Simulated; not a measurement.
## CaF2 (Fm-3m): refractive index against wavelength

The refractive index of CaF2 (Fm-3m) below the direct gap (7.56 eV on the mesh) is read from one computed spectrum, n = √(Re ε).

Symmetry: Fm-3m, No. 225, cubic system. The conventional cell has a = 5.462 Å, b = 5.462 Å, c = 5.462 Å, α = 90.00°, β = 90.00°, γ = 90.00°. Ca on site a has 8 F at 2.37 Å as nearest neighbours. F on site c is surrounded by 4 Ca at 2.37 Å.

Method: PBE, independent particles, k-mesh 10×10×10 with interpolation inside its cells, Gaussian parameter 0.15 eV.

Launch of the response step: `dft run input.yaml --threads 4 --pin off --max-ram 8192MiB --backend cpu --events-out ev --progress --plain --runs-dir out`. The run took 3 s, on 4 threads of Intel(R) Xeon(R) Platinum 8488C (Sapphire Rapids) (shared host).

| wavelength (nm) | photon energy E (eV) | n |
| --- | --- | --- |
| 532 | 2.331 | 1.5541 |
| 450 | 2.755 | 1.5601 |
| 405 | 3.061 | 1.5653 |
| 365 | 3.397 | 1.5719 |
| 308 | 4.025 | 1.5868 |
| 266 | 4.661 | ? |
| 248 | 4.999 | 1.6190 |

In the single-oscillator model n² − 1 = E₀E_d/(E₀² − E²), so 1/(n² − 1) = E₀/E_d − E²/(E₀E_d) is linear in E².

Working, on the rows shown:

| x = E² (eV²) | y = 1/(n² − 1) |
| --- | --- |
| 5.43137 | 0.706601 |
| 7.59115 | 0.697393 |
| 9.37179 | 0.689577 |
| 11.5384 | 0.67987 |
| 16.2043 | 0.65879 |
| 24.9936 | 0.616842 |

Means: x̄ = 12.522, ȳ = 0.67485. Σ(x − x̄)(y − ȳ) = -1.17, Σ(x − x̄)² = 254.6. Slope = -1.17 / 254.6 = -0.004597; intercept = ȳ − slope · x̄ = 0.7324. Turned back into n, the line misses the rows shown by at most 0.00063.

Problem. Fill in the last column of the withheld row.

Solution. At x = 21.725 the line gives y = 0.63254, that is 1.6065. The run gave 1.6064, so the interpolation is off by 0.00013, 0.2 % of the range in the table.

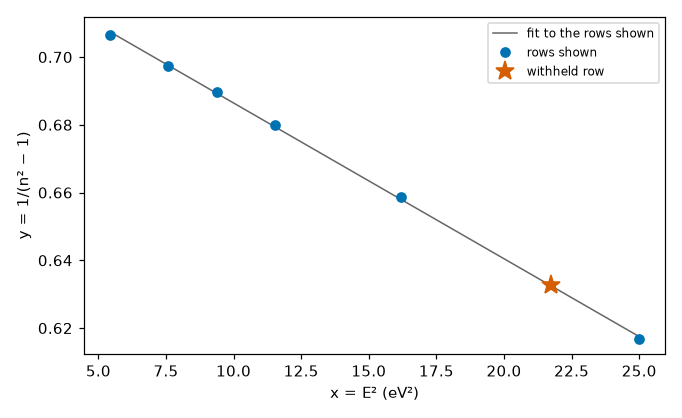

Refitted with all rows, the slope is -0.004593 and the intercept 0.73237. These give E₀ = √(intercept/−slope) = 12.63 eV and E_d = E₀/intercept = 17.2 eV; E₀ is 1.7 times the direct gap. The electronic limit at long wavelengths, without lattice vibrations, is n = √(1 + 1/intercept) = 1.538. Excitons are left out and so are local fields; PBE gaps are as a rule too small.
